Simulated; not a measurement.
# Si: single-point calculation

Si (slab, 16 atoms in the cell), computed with DFT PBE+D3(BJ), scalar-relativistic, plane waves, PAW, PAW set soft_1, no spin polarisation.

The structure derives from a Materials Project entry. Figures and captions count atoms from 1; the log counts them from 0 in places.

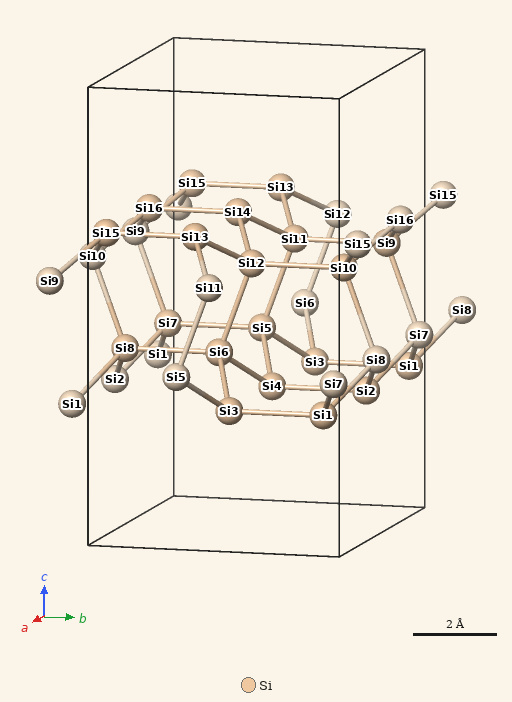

Fig. 1: The structure (ball-and-stick view of the cell of the calculation, with the vacuum cut short, seen slightly off an axis; neighbours outside the cell are drawn fainter; atoms are numbered from 1 in the order of the input). An atom can appear more than once, as a periodic image.

**The input**
```yaml
crystal:
  lattice:
    - [7.6310340417, 0.0, 0.0]
    - [0.0, 6.3129357835, 0.0]
    - [0.0, 0.0, 23.0318711348]
  atoms:
    - { symbol: Si, position: [0.0, 0.9369021389, 0.1736723854] }
    - { symbol: Si, position: [0.5, 0.9369021389, 0.1736723854] }
    - { symbol: Si, position: [0.0, 0.5630978611, 0.1736723854] }
    - { symbol: Si, position: [0.5, 0.5630978611, 0.1736723854] }
    - { symbol: Si, position: [0.25, 0.4369021389, 0.2214950258] }
    - { symbol: Si, position: [0.75, 0.4369021389, 0.2214950258] }
    - { symbol: Si, position: [0.25, 0.0630978611, 0.2214950258] }
    - { symbol: Si, position: [0.75, 0.0630978611, 0.2214950258] }
    - { symbol: Si, position: [0.25, 0.9332664455, 0.3177235001] }
    - { symbol: Si, position: [0.75, 0.9332664455, 0.3177235001] }
    - { symbol: Si, position: [0.25, 0.5667335545, 0.3177235001] }
    - { symbol: Si, position: [0.75, 0.5667335545, 0.3177235001] }
    - { symbol: Si, position: [0.0, 0.4266292811, 0.3574121741] }
    - { symbol: Si, position: [0.5, 0.4266292811, 0.3574121741] }
    - { symbol: Si, position: [0.0, 0.0733707189, 0.3574121741] }
    - { symbol: Si, position: [0.5, 0.0733707189, 0.3574121741] }
basis:
  ecutwfc: 420
kpoints:
  mp_grid: { grid: [4, 4, 1] }
hamiltonian:
  xc: pbe
  pseudopotentials: { kind: paw, paw: { folder: soft_1 } }
  dispersion: d3bj
scf:
  occupations: { method: gaussian, width: 0.05 }
output:
  forces: true
  eigenvalues: true
efield:
  axis: 3
  dipole_correction: true
  ramp_width: 0.04
```

Machine: 1 thread of Arm Neoverse N1, 24 GiB of memory available, shared host.

Launch command:
```bash
dft run input.yaml --threads 1 --pin off --max-ram 3072MiB --backend cpu --events-out ev --progress --plain --runs-dir out
```

**What the program printed**
```
Engine: dft, aarch64-unknown-linux-gnu
Pseudopotentials: kind: paw
Pseudopotential: Si, paw, valence charge 4, recommended cutoff 420 eV (normal), [file]
Functional definition: PBE
  parameter kappa = 0.804
  parameter beta = 0.06672455060314922
  exchange = pbe_x(kappa = kappa, mu = beta*pi^2/3)
  correlation = pbe_c(beta = beta)
Crystal: 16 atoms, lattice volume = 1109.543 Å³
Basis set: ecut = 420 eV, 21753 PW (Γ), exchange–correlation on 108×90×320 points (8 copies of the dense FFT grid, shifted against one another)
Bands: 48, of which v1, the nominal top of the filled ones, is band 32 counted from 1 (31 counted from 0)
Symmetry: 8 space group operations
Space group: Pmm2 (ITA 25), of the structure as read, at distance tolerance 1.0e-4 Å
k-points: 9 of 16
Non-local potential: Si, projectors of the file, l = 0: 2, l = 1: 2, l = 2: 1
PAW form: soft (Blöchl's): semilocal exchange-correlation on the pseudo side does not see the compensation charge
PAW one-centre angular grid: Si, 110 points (default); XC on 64 Gauss nodes
Initial density: superposition of atomic densities (neutral atoms: chi_scale 0, normalization atom)
Initial wavefunctions: pseudopotential atomic-orbital guess
Functional: x = pbe(κ = 0.804, μ = 0.2195149727645171), c = pbe(β = 0.06672455060314922)
SCF iter   1: F=—  HF=-10171.615060 eV  |F-HF|=—  |Δ(HF+E_count)|=         —  Δρ=2.46e-2  dr2=9.91e0  ethr=3.10e-3  p=0.000 e·Å  D=2.93e-8 V/Å  ΔV_dip=-0.00 eV  dr2_dipole=2.55e-4  V_vac-E_F(+/−)=6.14/6.14 eV  ⟨swp⟩=10.4  Hψ=2786  notcnv=0  defer=19
efield: sawtooth ramp at fractional position 0.7455 (placed from the atoms, in the widest stretch of the axis that holds none; the zero of the levels goes with the place), width 0.0400; the density the first Hamiltonian is built on has a dipole p = 0.000 e·Å; the dipole correction subtracts the counter field D = 2.93e-8 V/Å, which shifts the + side's vacuum level by -0.00 eV against the − side's; the planar-averaged density in the ramp window peaks in size at 1.1e-7 e/Å³
preconditioner: auto → LDOS  [metal: Δε(μ)=0.078 eV  Ē_g=7.492 eV  σ=0.050 eV  W_gap=0.49  n_scr=98 (ndim 8)  ℏωp=8.9 eV  f_vac=0.606  D(μ)=4.24/eV (n_scr^D=8)  β→1.0]
SCF iter   2: F=—  HF=-10169.603936 eV  |F-HF|=—  |Δ(HF+E_count)|=    2.01e0  Δρ=9.32e-3  dr2=2.50e0  ethr=3.10e-3  p=0.093 e·Å  D=1.51e-2 V/Å  ΔV_dip=-0.35 eV  dr2_dipole=8.50e-2  V_vac-E_F(+/−)=4.23/4.58 eV  ⟨swp⟩=4.7  Hψ=1117  notcnv=0  defer=80
SCF iter   3: F=—  HF=-10169.193068 eV  |F-HF|=—  |Δ(HF+E_count)|=   4.11e-1  Δρ=2.60e-3  dr2=2.46e-1  ethr=3.10e-3  p=0.049 e·Å  D=8.00e-3 V/Å  ΔV_dip=-0.18 eV  dr2_dipole=1.84e-4  V_vac-E_F(+/−)=4.79/4.97 eV  ⟨swp⟩=3.4  Hψ=867  notcnv=0  defer=80
SCF iter   4: F=—  HF=-10169.143909 eV  |F-HF|=—  |Δ(HF+E_count)|=   4.92e-2  Δρ=6.53e-4  dr2=1.40e-2  ethr=3.85e-4  p=0.041 e·Å  D=6.74e-3 V/Å  ΔV_dip=-0.16 eV  dr2_dipole=3.63e-5  V_vac-E_F(+/−)=4.66/4.82 eV  ⟨swp⟩=3.4  Hψ=768  notcnv=0  defer=83
SCF iter   5: F=—  HF=-10169.141979 eV  |F-HF|=—  |Δ(HF+E_count)|=   1.93e-3  Δρ=2.39e-4  dr2=1.83e-3  ethr=2.18e-5  p=0.038 e·Å  D=6.21e-3 V/Å  ΔV_dip=-0.14 eV  dr2_dipole=3.06e-5  V_vac-E_F(+/−)=4.62/4.76 eV  ⟨swp⟩=2.2  Hψ=686  notcnv=0  defer=83
SCF iter   6: F=—  HF=-10169.142140 eV  |F-HF|=—  |Δ(HF+E_count)|=   1.61e-4  Δρ=6.52e-5  dr2=1.13e-4  ethr=2.85e-6  p=0.035 e·Å  D=5.71e-3 V/Å  ΔV_dip=-0.13 eV  dr2_dipole=1.84e-7  V_vac-E_F(+/−)=4.60/4.74 eV  ⟨swp⟩=2.0  Hψ=578  notcnv=0  defer=83
SCF iter   7: F=—  HF=-10169.142160 eV  |F-HF|=—  |Δ(HF+E_count)|=   2.01e-5  Δρ=3.37e-5  dr2=3.45e-5  ethr=1.77e-7  p=0.034 e·Å  D=5.55e-3 V/Å  ΔV_dip=-0.13 eV  dr2_dipole=1.05e-11  V_vac-E_F(+/−)=4.60/4.73 eV  ⟨swp⟩=2.8  Hψ=801  notcnv=0  defer=83
SCF iter   8: F=—  HF=-10169.142157 eV  |F-HF|=—  |Δ(HF+E_count)|=   3.02e-6  Δρ=9.82e-6  dr2=1.83e-6  ethr=5.39e-8  p=0.034 e·Å  D=5.49e-3 V/Å  ΔV_dip=-0.13 eV  dr2_dipole=2.24e-9  V_vac-E_F(+/−)=4.60/4.73 eV  ⟨swp⟩=2.1  Hψ=592  notcnv=0  defer=83
SCF iter   9: F=—  HF=-10169.142159 eV  |F-HF|=—  |Δ(HF+E_count)|=   1.48e-6  Δρ=2.88e-6  dr2=2.44e-7  ethr=2.86e-9  p=0.033 e·Å  D=5.45e-3 V/Å  ΔV_dip=-0.13 eV  dr2_dipole=4.47e-9  V_vac-E_F(+/−)=4.60/4.73 eV  ⟨swp⟩=2.1  Hψ=581  notcnv=0  defer=83
SCF iter  10: F=-10169.142159 eV  HF=-10169.142159 eV  |F-HF|=1.17e-8  |Δ(HF+E_count)|=   1.67e-7  Δρ=7.37e-7  dr2=1.47e-8  ethr=1.56e-10  p=0.033 e·Å  D=5.43e-3 V/Å  ΔV_dip=-0.13 eV  dr2_dipole=2.56e-11  V_vac-E_F(+/−)=4.60/4.73 eV  ⟨swp⟩=24.8  Hψ=3538  notcnv=0
SCF 1 converged in 10 iterations: F = -10169.142159 eV  dr2 = 1.47e-8
  greatest PAW one-centre occupation: 0.647 electrons in one spin orbital (limit 2), on the Si atom at site 3 (counted from 0), in its partial waves of l = 0
```

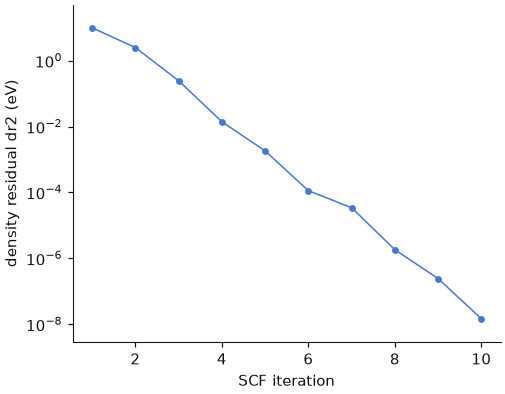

Fig. 2: Convergence of the self-consistent field: density residual dr2 against the SCF iteration. The residual falls at every step.

```
SCF converged after 10 iterations
Free energy (F): -10169.142159 eV
Harris-Foulkes:  -10169.142159 eV  (|F-HF|=1.17e-8)
Internal energy: -10169.137685 eV  (E = F + TS)
E sigma→0 (E₀):  -10169.139922 eV
Entropy (-TS):   -0.004473 eV (-0.280 meV/atom)
Fermi energy:    -1.528115 eV
Dipole field:    D = 0.005433 V/Å  (p = 0.033313 e·Å, saw-weighted, corrected)
Work function:   Φ+ = 4.6022 eV   Φ− = 4.7273 eV
Levels:          The Fermi level and band energies are counted from a zero that moves with the ramp; work functions are not
--- Per-component energies (eV) ---
  E_band       = -406.322410
  E_kinetic    = 638.247146
  E_local      = -16210.461954  (includes V_loc(G=0)·N_el)
  E_nonlocal   = 365.664550
  E_hartree    = 7788.046838
  E_xc         = -894.933992
  E_vxc        = -752.145017  (∫ρ·V_xc dr)
  E_paw        = -8183.325707  (= ΣΔE_a)
  E_vpaw       = -23.701926  (= ΣTr[D̂ρ^β])
  E_aug_tail   = 0.000625  (compensation charges beyond the density's cutoff)
  E_efield     = 0.000090  (sawtooth field / dipole correction)
  E_vefield    = -0.016104  (∫n·V_field dr)
  E_ewald      = 6331.798222
  E_disp       = -4.173504  (pairwise vdW)
  E_smearing   = -0.004473  (= −TS)
  E_closure    = 0.000000  (closes the sum)
  Σ components = -10169.142159   (vs F -10169.142159, Δ=0.00e0)
--- Forces (eV/Å), atoms counted from 1 ---
  atom   1  Si     0.00000000    -0.78150078     0.62260116
  atom   2  Si     0.00000000    -0.78150078     0.62260116
  atom   3  Si     0.00000000     0.78150078     0.62260116
  atom   4  Si     0.00000000     0.78150078     0.62260116
  atom   5  Si    -0.00000000     0.01537973    -0.58988548
  atom   6  Si    -0.00000000     0.01537973    -0.58988548
  atom   7  Si    -0.00000000    -0.01537973    -0.58988548
  atom   8  Si    -0.00000000    -0.01537973    -0.58988548
  atom   9  Si     0.00000000    -0.00202500    -0.00481942
  atom  10  Si     0.00000000    -0.00202500    -0.00481942
  atom  11  Si    -0.00000000     0.00202500    -0.00481942
  atom  12  Si    -0.00000000     0.00202500    -0.00481942
  atom  13  Si     0.00000000    -0.07115001    -0.02790049
  atom  14  Si     0.00000000    -0.07115001    -0.02790049
  atom  15  Si    -0.00000000     0.07115001    -0.02790049
  atom  16  Si    -0.00000000     0.07115001    -0.02790049
  max |Σ_I F_I| component: 1.69e-5 eV/Å
--- Band table (eV; the first three rows and the last of 9) ---
  k-point 0: bands = ["-13.1929", "-11.8780", "-11.5003", "-10.8263", "-10.5758", "-9.9177", "-9.5192", "-9.4330", "-9.0996", "-8.7835", "-8.3609", "-7.9024", "-7.2490", "-6.9082", "-5.9467", "-5.8173", "-5.5257", "-5.3413", "-4.9569", "-4.8833", "-4.1956", "-4.1745", "-3.9965", "-3.2021", "-3.1683", "-2.8764", "-2.7796", "-2.5676", "-2.4343", "-2.1335", "-1.6349", "-1.5958", "-1.4663", "-1.2491", "-0.3341", "-0.0584", "0.1703", "0.5844", "0.6779", "1.0314", "1.5194", "1.5296", "1.5364", "1.5628", "1.6776", "1.9280", "1.9701", "2.3398"]
  k-point 1: bands = ["-12.9904", "-11.6835", "-11.4942", "-11.3150", "-10.4607", "-10.2219", "-10.0102", "-9.8310", "-8.8686", "-8.2740", "-7.9728", "-7.7705", "-7.4576", "-7.4522", "-6.0065", "-5.2370", "-5.1861", "-4.8878", "-4.7596", "-4.2687", "-4.0296", "-3.6735", "-3.5887", "-3.5545", "-3.4951", "-3.0428", "-2.9237", "-2.6216", "-2.6063", "-2.2750", "-1.9802", "-1.7000", "-1.5788", "-1.2074", "-0.5832", "-0.1685", "0.0391", "0.1703", "0.4805", "0.8115", "0.8792", "1.3783", "1.5318", "1.6546", "1.7551", "1.9462", "2.0299", "2.3000"]
  k-point 2: bands = ["-12.4333", "-12.3598", "-11.1587", "-11.0564", "-10.8595", "-10.6884", "-10.3063", "-9.7514", "-8.5255", "-8.3891", "-8.2470", "-8.1859", "-7.1090", "-7.0005", "-5.5714", "-5.5404", "-4.2741", "-4.2440", "-4.2044", "-3.9140", "-3.8749", "-3.8577", "-3.8261", "-3.5984", "-3.5575", "-3.5193", "-2.7201", "-2.6107", "-2.5658", "-2.5130", "-2.4986", "-2.0542", "-1.2953", "-1.0852", "-0.7903", "-0.5543", "0.1448", "0.3260", "0.3490", "0.4855", "0.5871", "0.6993", "0.8213", "0.9340", "1.5439", "1.5457", "1.6278", "1.6897"]
  k-point 8: bands = ["-11.8942", "-11.8942", "-11.8396", "-11.8396", "-10.6659", "-10.6659", "-10.5285", "-10.5285", "-7.6516", "-7.6516", "-7.5183", "-7.5183", "-6.2901", "-6.2901", "-6.2147", "-6.2147", "-4.9885", "-4.9885", "-4.7945", "-4.7945", "-4.1827", "-4.1827", "-4.0525", "-4.0525", "-3.5374", "-3.5374", "-3.4343", "-3.4343", "-2.1866", "-2.1866", "-1.9893", "-1.9893", "-1.2470", "-1.2470", "-1.0009", "-1.0009", "0.8706", "0.8706", "0.9520", "0.9520", "1.8353", "1.8353", "1.8599", "1.8599", "2.5342", "2.5342", "2.7743", "2.7743"]
```

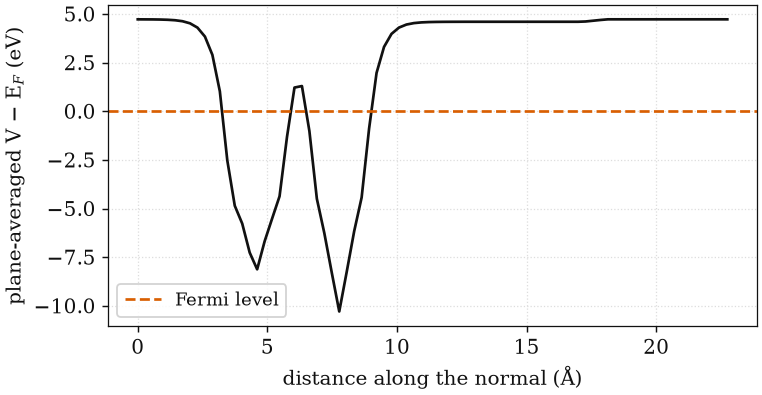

Fig. 3: Plane average of the electrostatic potential energy of an electron across the cell, from the Fermi level. The vacuum level lies 4.60 eV above the Fermi level on the upper side and 4.73 eV on the lower.

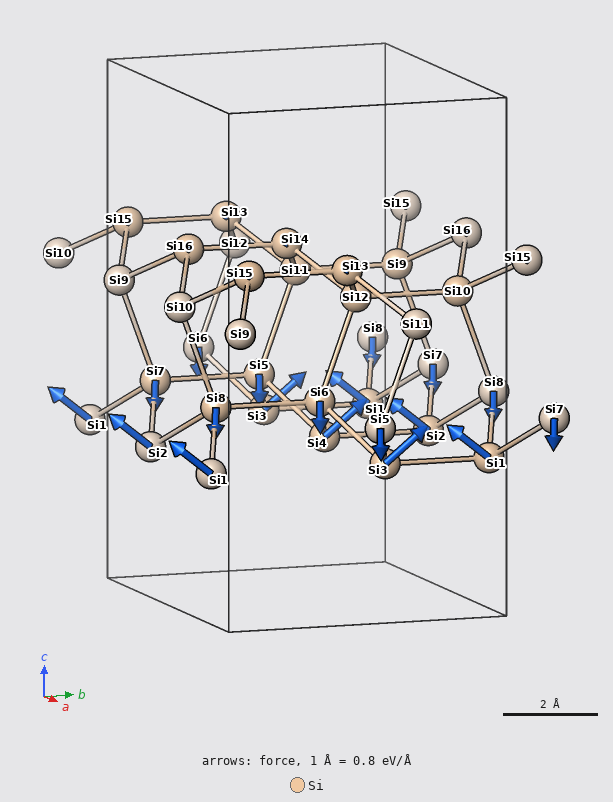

Fig. 4: Forces on the atoms as blue arrows (ball-and-stick view of the cell of the calculation, with the vacuum cut short, seen slightly off an axis; neighbours outside the cell are drawn fainter; atoms are numbered from 1 in the order of the input); the smallest are left out. The largest act on Si1, Si2, Si3, Si4 (1.00 eV/Å); Si5, Si6, Si7, Si8 (0.59 eV/Å). The geometry is not a stationary point of this energy.

**Summary**

```tsv
quantity	value
outcome	converged
electrons treated	64
free energy	−10169.1422 eV
work function, top face	4.60 eV
work function, bottom face	4.73 eV
Fermi energy	−1.528 eV
gap on the k-point mesh	none (metallic)
work function (upper face)	4.60 eV
largest force (length of the vector)	0.999 eV/Å
wall time	75 s
peak memory	0.97 GiB
```
